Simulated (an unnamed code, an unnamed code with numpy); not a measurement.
## ZnO (zincite): gap against imposed strain, fitted and tested on a withheld row

System: ZnO (zincite), 2 Zn and 2 O in the cell. From the study “ZnO (zincite) under biaxial strain, [001] free”.

Method: DFT r2SCAN, scalar-relativistic, plane waves, PAW; PAW set soft_1 (unnamed code). Settings shared by all rows: cutoff 600 eV, 9×9×4 k-mesh. Under compression the gap changes by -13 meV for each per cent of compression (line through 5 points, worst residual 1 meV). Under tension the gap changes by +7 meV for each per cent of tension (line through 5 points, worst residual 1 meV). Semilocal functionals usually give gaps that are too small, and light masses that are too light along with them.

In-plane strain imposed, axis [001] free.

Computed values, one withheld:

| imposed strain | gap (eV) |
| --- | --- |
| -0.02 | 1.2077 |
| -0.015 | 1.2157 |
| -0.01 | 1.2228 |
| -0.005 | 1.2291 |
| 0 | 1.2347 |
| 0.005 | 1.2394 |
| 0.01 | 1.2434 |
| 0.015 | ? |
| 0.02 | 1.2495 |

Choose a law, fit it, and give the withheld gap (imposed strain = 0.015).

**Law.** While the same band edges bound the gap, it moves smoothly with the deformation; a parabola in x, the imposed strain holds the slope and its change. In symbols, E_g = c0 + c1 x + c2 x², with gap in eV.

**Fit.** Least squares on 8 rows gives c0 = 1.23464, c1 = 1.04057 and c2 = -15.091.

| imposed strain | computed | fit | computed − fit |
| --- | --- | --- | --- |
| -0.02 | 1.2077 | 1.20779 | -0.00009 |
| -0.015 | 1.2157 | 1.21564 | 0.00006 |
| -0.01 | 1.2228 | 1.22273 | 0.00007 |
| -0.005 | 1.2291 | 1.22906 | 0.00004 |
| 0 | 1.2347 | 1.23464 | 0.00006 |
| 0.005 | 1.2394 | 1.23947 | -0.00007 |
| 0.01 | 1.2434 | 1.24354 | -0.00014 |
| 0.02 | 1.2495 | 1.24941 | 0.00009 |

The slope at x = 0 is 1.04 eV per unit of imposed strain.

**Prediction.** At imposed strain = 0.015 the law predicts 1.24685 eV. The computed value is 1.2465 eV, 0.00035 below the prediction (under 0.1 % of it). The row lies between fitted rows, so this is an interpolation. The miss is 4.3 times the rms residual of the fit, 0.00008.

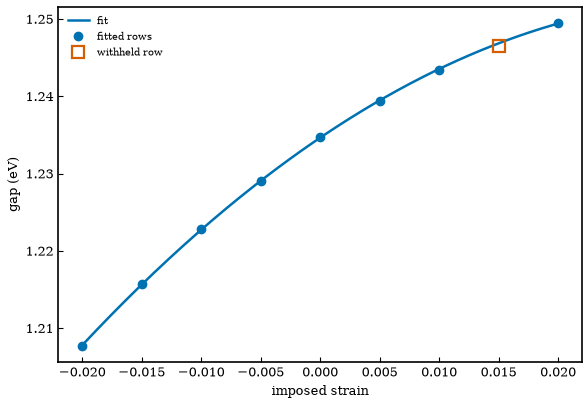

The rows, the fitted law and the withheld row.

Wall times in the study that this comes from, which may hold more runs than are used here (unnamed code, r2SCAN, ZnO, 4 atoms, cutoff 600 eV), all on 4 threads of Intel Xeon at 2.50GHz (Skylake/Cascade Lake), shared host:

| run | k-mesh | dense mesh | runs | wall time |
| --- | --- | --- | --- | --- |
| SCF | 6×6×4 | – | 1 | 8.4 s |
| cell relaxation | 9×9×4 | – | 2 | 37 to 75 s each |
| relaxation of atoms | 9×9×4 | – | 19 | 39 to 88 s each |
| SCF, dense-mesh levels and bands, from a saved state | 9×9×4 | 18×18×8 | 6 | 29 to 38 s each |
| SCF and states at listed k-points, from a saved state | 9×9×4 | – | 9 | 18 to 29 s each |
| SCF, dense-mesh levels and bands, from a saved state | 9×9×4 | 12×12×8 | 3 | 24 to 28 s each |

Each time is that of one step. Some steps read the files of earlier runs, which need not all be listed here.

[Hosts, paths, dates, database ids (printed as entryN), source tags and the programs' standing remarks are cut or masked in the printed files.]
